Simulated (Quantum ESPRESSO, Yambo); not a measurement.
# Excitons of BaO2 (I4/mmm): kernels and approximations, part 3 of 4

How far does the k mesh set the exciton binding of BaO2 (I4/mmm)?

Quantum ESPRESSO 7.5 and Yambo 5.3.0; LDA and many-body steps on it, plane waves. Known limits of the many-body steps: not at the basis limit; no spin-orbit coupling; bindings not settled in the k mesh.

So far. Step 10 (Finite momentum (q 3)): The lowest state lies at 3.313 eV.

## Step 11: RPA with local fields (no direct term)

Level of this step: Bethe-Salpeter equation on LDA with a scissors shift, plane waves, norm-conserving pseudopotentials (Yambo).

Contents of bse9.in:

```
optics
bss
bse
em1s
dipoles
rim_cut
RandQpts= 1000000
RandGvec= 1 RL
Chimod= "HARTREE"
BSKmod= "HARTREE"
BSEmod= "resonant"
BSSmod= "h"
BSENGexx= 30 Ry
BSENGBlk= 6 Ry
% BSEQptR
 1 | 1 |
%
% BSEBands
 8 | 14 |
%
% BEnRange
 0 | 9 | eV
%
% BDmRange
 0.1 | 0.1 | eV
%
BEnSteps= 181
% BLongDir
 1 | 0 | 0 |
%
% BndsRnXs
 1 | 62 |
%
NGsBlkXs= 6 Ry
% LongDrXs
 1 | 1 | 1 |
%
% KfnQP_E
 1.878 | 1.0 | 1.0 |
%
BSHayTrs= -0.02
```

Launch:

```console
$ OMP_NUM_THREADS=1 mpirun -n 4 yambo -F bse9.in -J bse9,bse3_W -C bse9 > bse9.log
```

What it wrote:

```text
 Yambo, version 5.3.0

 [02] CORE Variables Setup
 =========================

  [... cell, symmetries and grids as in the set-up ...]

  [02.05] Energies & Occupations
  ==============================

  [X] === General ===
  [X] Electronic Temperature                        :  0.000000  0.000000 [eV K]
  [X] Bosonic    Temperature                        :  0.000000  0.000000 [eV K]
  [X] Finite Temperature mode                       : no
  [X] El. density                                   :  0.44914E+24 [cm-3]
[...]
===========================

  [08.02] BSE solver(s) @q1
  =========================

  [08.03] Haydock Solver in the optics basis @q1 using the hermitian scheme
  =========================================================================

  Accuracy (requested)      : -0.020000 [o/o]

  [WARNING] [EPS_extend] Possible inaccuracy in the EPS prolungation

  [WARNING] [EPS_extend] Possible inaccuracy in the EPS prolungation

  [WARNING] [EPS_extend] Possible inaccuracy in the EPS prolungation

  [WARNING] [EPS_extend] Possible inaccuracy in the EPS prolungation

  [WARNING] [EPS_extend] Possible inaccuracy in the EPS prolungation
  Iterations                :   57

 [11] Game Over & Game summary
```

This step gave:

| Property | Result |
| --- | --- |
| transitions in the window | 768 |
| direct gap of the transition levels | 3.783 eV |

## Step 12: Window without empty bands

Contents of bse10.in:

```
optics
bss
bse
em1s
dipoles
rim_cut
RandQpts= 1000000
RandGvec= 1 RL
Chimod= "HARTREE"
BSKmod= "SEX"
BSEmod= "resonant"
BSSmod= "d"
BSENGexx= 30 Ry
BSENGBlk= 6 Ry
% BSEQptR
 1 | 1 |
%
% BSEBands
 10 | 11 |
%
% BEnRange
 0 | 7 | eV
%
% BDmRange
 0.1 | 0.1 | eV
%
BEnSteps= 141
% BLongDir
 1 | 0 | 0 |
%
% BndsRnXs
 1 | 62 |
%
NGsBlkXs= 6 Ry
% LongDrXs
 1 | 1 | 1 |
%
% KfnQP_E
 1.878 | 1.0 | 1.0 |
%
WRbsWF
```

Launch:

```console
$ OMP_NUM_THREADS=1 mpirun -n 4 yambo -F bse10.in -J bse10,bse3_W -C bse10 > bse10.log
```

What it wrote:

```text
 Yambo, version 5.3.0

 [02] CORE Variables Setup
 =========================

  [... cell, symmetries and grids as in the set-up ...]

  [02.05] Energies & Occupations
  ==============================

  [X] === General ===
  [X] Electronic Temperature                        :  0.000000  0.000000 [eV K]
  [X] Bosonic    Temperature                        :  0.000000  0.000000 [eV K]
  [X] Finite Temperature mode                       : no
  [X] El. density                                   :  0.44914E+24 [cm-3]
  [X] Fermi Level                                   :  8.601284 [eV]

  [X] === Gaps and Widths ===
  [X] Conduction Band Min                           :  1.905294 [eV]
  [X] Valence Band Max                              :  0.000000 [eV]
  [X] Filled Bands                                  :  11
  [X] Empty Bands                                   :   12  122
  [X] Direct Gap                                    :  1.905294 [eV]
  [X] Direct Gap localized at k                     :  13
  [X] Indirect Gap                                  :  1.905294 [eV]
  [X] Indirect Gap between kpts                     :  13  13
  [X] Last valence band width                       :  1.250957 [eV]
  [X] 1st conduction band width                     :  3.167096 [eV]

 [03] Transferred momenta grid and indexing
 ==========================================

 IBZ Q-points                                      :  13
 BZ  Q-points                                      :   64

 K/Q-points units:
 rlu = crystal or reduced units; cc = cartesian coordinates; iku = interal k-units

 Q [ 1]         [rlu]:  0.000000  0.000000  0.000000
 Q [ 2]         [rlu]: -0.79743E-17  0.14230E-16  0.25000
 Q [ 3]         [rlu]:  0.15949E-16 -0.28460E-16 -0.50000
[...]
[K+QP] Finite Temperature mode                    : no
  [K+QP] El. density                                :  0.44914E+24 [cm-3]
  [K+QP] Fermi Level                                :  0.000000 [eV]

  [K+QP] === Gaps and Widths ===
  [K+QP] Conduction Band Min                        :  1.905294 [eV]
  [K+QP] Valence Band Max                           :  0.000000 [eV]
  [K+QP] Filled Bands                               :  11
  [K+QP] Empty Bands                                :   12  122
  [K+QP] Direct Gap                                 :  1.905294 [eV]
  [K+QP] Direct Gap localized at k                  :  13
  [K+QP] Indirect Gap                               :  1.905294 [eV]
  [K+QP] Indirect Gap between kpts                  :  13  13
  [K+QP] Last valence band width                    :  1.250957 [eV]
  [K+QP] 1st conduction band width                  :  3.167096 [eV]

  [coarse-grid] Minimum Bare Gap        [ev]:  1.905294
  [coarse-grid] Minimum Gap Correction  [ev]:  0.000000

  Eqp @ K [ 1]
  -26.34048 -20.78210 -13.96511 -10.97297 -10.97297 -10.95533  -6.55424  -3.70825
  -3.708253 -1.195483 -1.195483  3.094648  4.362272  5.225274  7.013631  7.175202
    7.76649   7.76649   8.82519  15.94336  18.96290  18.96290  20.80161  20.80162
  Eqp @ K [ 2]
[...]
Eqp @ K [ 3]
[...]
Eqp @ K [ 8]
[...]
Eqp @ K [ 9]
[...]
-3.67400    -0.242644E-8   0.00000      1.90529      4.41366      5.70896      7.91946      8.56235
    8.64704   8.64704  10.79774  13.06590  13.06590  15.59909  15.86949  16.36747

 [06] Dipoles
 ============

  [06.01] Setup: observables and procedures
  =========================================

  [WARNING] [r,Vnl^pseudo] included in position and velocity dipoles.

  [WARNING] In case H contains other non local terms, these are neglected

 [07] Static Dielectric Matrix
 =============================

 [RD./bse3_W//ndb.em1s_fragment_1]-----------------------------------------------

[ERROR] STOP signal received while in[08.01.01] Transition pre-analysis @q1
[ERROR] The whole BSE has zero dimension !
```

The run stopped with an error.

The program's words: [ERROR] STOP signal received while in[08.01.01] Transition pre-analysis @q1 [ERROR] The whole BSE has zero dimension !

The fault put into this input: window without empty bands.

## Step 13: Empty states on the mesh, 6×6×6 mesh, 39 bands

This step: Quantum ESPRESSO 7.5; DFT, LDA, plane waves, norm-conserving pseudopotentials.

Contents of pw.in:

```
&control
  calculation = 'nscf'
  prefix = 'x'
  outdir = 'o'
  pseudo_dir = 'pseudo'
/
&system
  ibrav = 0
  nat = 3
  ntyp = 2
  ecutwfc = 72.0
  nbnd = 39
  force_symmorphic = .true.
/
&electrons
  conv_thr = 1e-9
  electron_maxstep = 80
  diago_full_acc = .true.
  diago_thr_init = 5e-6
/
ATOMIC_SPECIES
  Ba 137.33 Ba.upf
  O 15.999 O.upf
CELL_PARAMETERS angstrom
  -1.9008000000 1.9008000000 3.3893000000
  1.9008000000 -1.9008000000 3.3893000000
  1.9008000000 1.9008000000 -3.3893000000
ATOMIC_POSITIONS crystal
  Ba 0.0000000000 0.0000000000 0.0000000000
  O 0.3922959898 0.3922959898 0.0000000000
  O 0.6077040102 0.6077040102 0.0000000000
K_POINTS automatic
  6 6 6 0 0 0
```

Launch:

```console
$ OMP_NUM_THREADS=1 mpirun -n 4 pw.x -nk 4 -in pw.in > pw.out
```

What it wrote:

```text
[banner, memory and clock lines left out]
Program PWSCF v.7.5 starts

     Atomic positions and unit cell read from directory:
     o/x.save/

     Message from routine setup:
     using ibrav=0 with symmetry is DISCOURAGED, use correct ibrav instead

     G-vector sticks info

     bravais-lattice index     =            0
     lattice parameter (alat)  =       8.1748  a.u.
     unit-cell volume          =     330.5517 (a.u.)^3
     number of atoms/cell      =            3
     number of atomic types    =            2
     number of electrons       =        22.00
[...]
k = 0.1897 0.1897 0.0000 (  3408 PWs)   bands (ev):

[...]
35.7911  37.6664  38.0576  39.4428  40.3130  41.5416  41.8079

          k = 0.3793 0.3793 0.0000 (  3408 PWs)   bands (ev):

[...]
16.4546  17.7851  21.6223  23.8740  23.9872  24.3946  25.1634  27.9617
    28.2708  28.4269  30.2425  30.2475  30.9563  33.6409  33.9221  35.6847
    35.8888  36.2439  38.3076  38.5446  39.0661  40.1623  40.7137

          k =-0.5690-0.5690 0.0000 (  3426 PWs)   bands (ev):

     [... further k-points ...]

     highest occupied, lowest unoccupied level (ev):     8.6013   10.5066

     XML data file, pseudopotentials, collected wavefunctions
```

Run time: 9.9 s. Hardware: 4 MPI ranks; peak memory 0.28 GiB.

This step gave:

```
gap                                                           : 1.905 eV
k of the valence top                                          : -0.5, -0.5, -0.5
k of the conduction bottom                                    : -0.5, -0.5, -0.5
least direct gap                                              : 1.905 eV
k points computed                                             : 30
lowest point of the top converged band, above the valence top : 31.88 eV
```

On this mesh the gap is 1.905 eV.

## Step 14: Conversion and set-up

This step: Yambo 5.3.0; conversion and set-up on LDA, plane waves, norm-conserving pseudopotentials.

Launch:

```console
$ (cd o/x.save; p2y > p2y.log; mv SAVE ../..); yambo > setup.log
```

What it wrote:

```text
 Yambo, version 5.3.0

 [02] CORE Variables Setup
 =========================

  [02.01] Unit cells
  ==================

  Cell kind             :  Unknown
  Atoms in the cell     :  Ba  O
  number of Ba atoms    :  1
  number of O  atoms    :  2

  List of atomic masses
  Mass of Ba    :  137.3300
  Mass of O     :  15.99900

  List of atomic coordinates    : [cc]
  Ba1       :  0.000000  0.000000  0.000000  order 1
  O1       :  0.33155E-16  0.33155E-16   5.0252      order 2
  O2       : -0.19374E-15 -0.19374E-15   7.7845      order 3

[...]
Q [ 1]         [rlu]:  0.000000  0.000000  0.000000
 Q [ 2]         [rlu]: -0.26634E-17  0.68338E-17  0.16667
 Q [ 3]         [rlu]:  0.14470E-16 -0.61295E-17  0.33333
[...]
Q [ 8]         [rlu]:  0.94947E-16  0.33333     -0.94947E-16
 Q [ 9]         [rlu]:  0.38898E-16  0.33333      0.16667
 Q [10]         [rlu]:  0.14855E-15 -0.66667      0.33333
     [... 18 further rows ...]
 Q [29]         [rlu]:  0.333333  0.666667 -0.500000
 Q [30]         [rlu]:  0.500000  0.500000 -0.500000

  [03.01] X indexes
  =================

   [03.01.01] Sigma indexes
   ========================

 [06] Game Over & Game summary
```

## Step 15: k mesh (6×6×6)

This step: Bethe-Salpeter equation on LDA with a scissors shift, plane waves, norm-conserving pseudopotentials.

Contents of bse12.in:

```
optics
bss
bse
em1s
dipoles
rim_cut
RandQpts= 1000000
RandGvec= 1 RL
Chimod= "HARTREE"
BSKmod= "SEX"
BSEmod= "resonant"
BSSmod= "d"
BSENGexx= 30 Ry
BSENGBlk= 4 Ry
% BSEQptR
 1 | 1 |
%
% BSEBands
 10 | 14 |
%
% BEnRange
 0 | 8 | eV
%
% BDmRange
 0.1 | 0.1 | eV
%
BEnSteps= 161
% BLongDir
 1 | 0 | 0 |
%
% BndsRnXs
 1 | 39 |
%
NGsBlkXs= 4 Ry
% LongDrXs
 1 | 1 | 1 |
%
% KfnQP_E
 1.878 | 1.0 | 1.0 |
%
WRbsWF
```

Launch:

```console
$ OMP_NUM_THREADS=1 mpirun -n 4 yambo -F bse12.in -J bse12 -C bse12 > bse12.log
```

What it wrote:

```text
 Yambo, version 5.3.0

 [02] CORE Variables Setup
 =========================

  [... cell, symmetries and grids as in the set-up ...]

  [02.05] Energies & Occupations
  ==============================

  [X] === General ===
  [X] Electronic Temperature                        :  0.000000  0.000000 [eV K]
  [X] Bosonic    Temperature                        :  0.000000  0.000000 [eV K]
  [X] Finite Temperature mode                       : no
  [X] El. density                                   :  0.44914E+24 [cm-3]
[...]
[08.01.04] Independent Particles properties @q1
   ===============================================

   ==========================================================

   [BSE] Exchange components :   919
   [BSE] Correlation components :    45   373

    [08.01.05.01] Screened interaction header I/O
    =============================================

    [08.01.05.02] Main kernel loop
    ==============================

    [08.01.05.03] Wave-Function Phases
    ==================================

    [BSE] WF phases found       :  77.33333 [o/o]

   [08.01.06] BSE solver(s) @q1
   ============================

   [08.01.07] Diago Solver @q1
   ===========================

 [11] Game Over & Game summary
```

Numbers from this step:

| Quantity | Value |
| --- | --- |
| transitions in the window | 1296 |
| direct gap of the transition levels | 3.783 eV |
| lowest state | 3.237 eV |
| first strong exciton (over a fiftieth of the strongest listed) | 3.802 eV |
| binding of the lowest state below the direct gap | 0.5467 eV |
| Coulomb term of one mesh cell | 0.5248 eV |

The binding is 1.0 times the screened Coulomb term of one mesh cell (0.52 eV), so it is not shown settled.

The lowest state lies at 3.237 eV, 0.547 eV under the direct gap.

The ε₂ has structure finer than the step of the table below, so its rows give means over 0.5 eV, whole bins alone (the curve runs from 0 to 8 eV). Peaks (eV: height): BSE 6.35: 8.29, 7.25: 1.99; no electron-hole interaction 5.55: 0.812, 7.70: 3.39.

Field along x; broadening 0.1 eV; transition window only. Limits: finite bands, cutoff and mesh; no spin-orbit coupling; exciton not shown settled in the k mesh. Table of ε₂ by photon energy; means over each step:

| photon energy (eV) | BSE | no electron-hole interaction |
| --- | --- | --- |
| 0.5 | 0.00622 | 0.00406 |
| 1.0 | 0.00755 | 0.00473 |
| 1.5 | 0.00939 | 0.00558 |
| 2.0 | 0.0121 | 0.00671 |
| 2.5 | 0.0166 | 0.00824 |
| 3.0 | 0.0259 | 0.0105 |
| 3.5 | 0.0873 | 0.0140 |
| 4.0 | 0.255 | 0.0238 |
| 4.5 | 0.154 | 0.0433 |
| 5.0 | 0.532 | 0.100 |
| 5.5 | 0.741 | 0.556 |
| 6.0 | 2.93 | 0.372 |
| 6.5 | 4.16 | 0.640 |
| 7.0 | 1.44 | 0.863 |
| 7.5 | 1.45 | 2.42 |

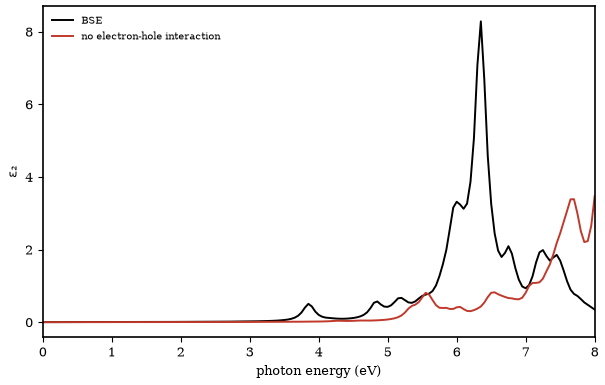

ε₂ against photon energy.

The window of bands is narrower than in the first exciton run, so this row is not like for like with it.

## Step 16: Empty states on the mesh, 8×8×8 mesh, 39 bands

This step: Quantum ESPRESSO 7.5; DFT, LDA, plane waves, norm-conserving pseudopotentials.

pw.in, as its differences from that of step 13:

```diff
@@ -32,2 +32,2 @@
 K_POINTS automatic
-  6 6 6 0 0 0
+  8 8 8 0 0 0
```

Launch:

```console
$ OMP_NUM_THREADS=1 mpirun -n 4 pw.x -nk 4 -in pw.in > pw.out
```

What it wrote:

```text
[banner, memory and clock lines left out]
Program PWSCF v.7.5 starts

     Atomic positions and unit cell read from directory:
     o/x.save/

     Message from routine setup:
     using ibrav=0 with symmetry is DISCOURAGED, use correct ibrav instead

     G-vector sticks info

     bravais-lattice index     =            0
     lattice parameter (alat)  =       8.1748  a.u.
     unit-cell volume          =     330.5517 (a.u.)^3
     number of atoms/cell      =            3
     number of atomic types    =            2
     number of electrons       =        22.00
[...]
k = 0.1422 0.1422 0.0000 (  3403 PWs)   bands (ev):

[...]
35.9249  37.5546  37.9931  39.0367  40.5050  41.1497  41.9123

          k = 0.2845 0.2845 0.0000 (  3410 PWs)   bands (ev):

[...]
16.0712  17.5695  21.7282  23.2320  25.3901  25.5199  26.6353  27.6503
    27.7063  28.7193  30.0907  30.5145  30.9865  33.6783  35.0918  36.4886
    36.8599  37.1426  37.4351  38.9023  38.9440  40.9578  41.4879

          k = 0.4267 0.4267 0.0000 (  3396 PWs)   bands (ev):

     [... further k-points ...]

     highest occupied, lowest unoccupied level (ev):     8.6013   10.5066

     XML data file, pseudopotentials, collected wavefunctions
```

Run time: 23 s. Hardware: 4 MPI ranks; peak memory 0.28 GiB; 92 s of CPU time.

Numbers from this step:

```yaml
gap: 1.905 eV
k_of_the_valence_top: -0.5, -0.5, -0.5
k_of_the_conduction_bottom: -0.5, -0.5, -0.5
least_direct_gap: 1.905 eV
k_points_computed: 59
lowest_point_of_the_top_converged_band_above_the_valence_top: 31.34 eV
```

On this mesh the gap is 1.905 eV.

## Step 17: Conversion and set-up

This step: Yambo 5.3.0; conversion and set-up on LDA, plane waves, norm-conserving pseudopotentials.

Launch:

```console
$ (cd o/x.save; p2y > p2y.log; mv SAVE ../..); yambo > setup.log
```

What it wrote:

```text
 Yambo, version 5.3.0

 [02] CORE Variables Setup
 =========================

  [02.01] Unit cells
  ==================

  Cell kind             :  Unknown
  Atoms in the cell     :  Ba  O
  number of Ba atoms    :  1
  number of O  atoms    :  2

  List of atomic masses
  Mass of Ba    :  137.3300
  Mass of O     :  15.99900

  List of atomic coordinates    : [cc]
  Ba1       :  0.000000  0.000000  0.000000  order 1
  O1       :  0.33155E-16  0.33155E-16   5.0252      order 2
  O2       : -0.19374E-15 -0.19374E-15   7.7845      order 3

[...]
Q [ 1]         [rlu]:  0.000000  0.000000  0.000000
 Q [ 2]         [rlu]: -0.39871E-17  0.71150E-17  0.12500
 Q [ 3]         [rlu]: -0.79743E-17  0.14230E-16  0.25000
[...]
Q [ 8]         [rlu]:  0.17720E-16  0.12500      0.25000
 Q [ 9]         [rlu]:  0.41112E-17  0.12500      0.37500
 Q [10]         [rlu]:  0.36515E-16  0.25000     -0.36515E-16
     [... 38 further rows ...]
 Q [49]         [rlu]:  0.250000  0.500000 -0.375000
 Q [50]         [rlu]:  0.250000  0.625000 -0.625000

 Remaining 9 points informations can be written running with -fatlog

  [03.01] X indexes
  =================

   [03.01.01] Sigma indexes
   ========================

 [06] Game Over & Game summary
```

[end of part 3 of 4]

[Paths, hosts, dates, memory and timing lines, banners, echoed tables and standing remarks are left out of the program output.]

[Logs are printed without paths, hosts, clocks, repeated set-up lines and the standing remarks that a program may print on its own settings, such as how far it seeks lower states.]

[Runs of the session that timed out or met a known fault of the program may be left out.]

[Hosts, paths, dates, database ids (printed as entryN), source tags and the programs' standing remarks are cut or masked in the printed files.]
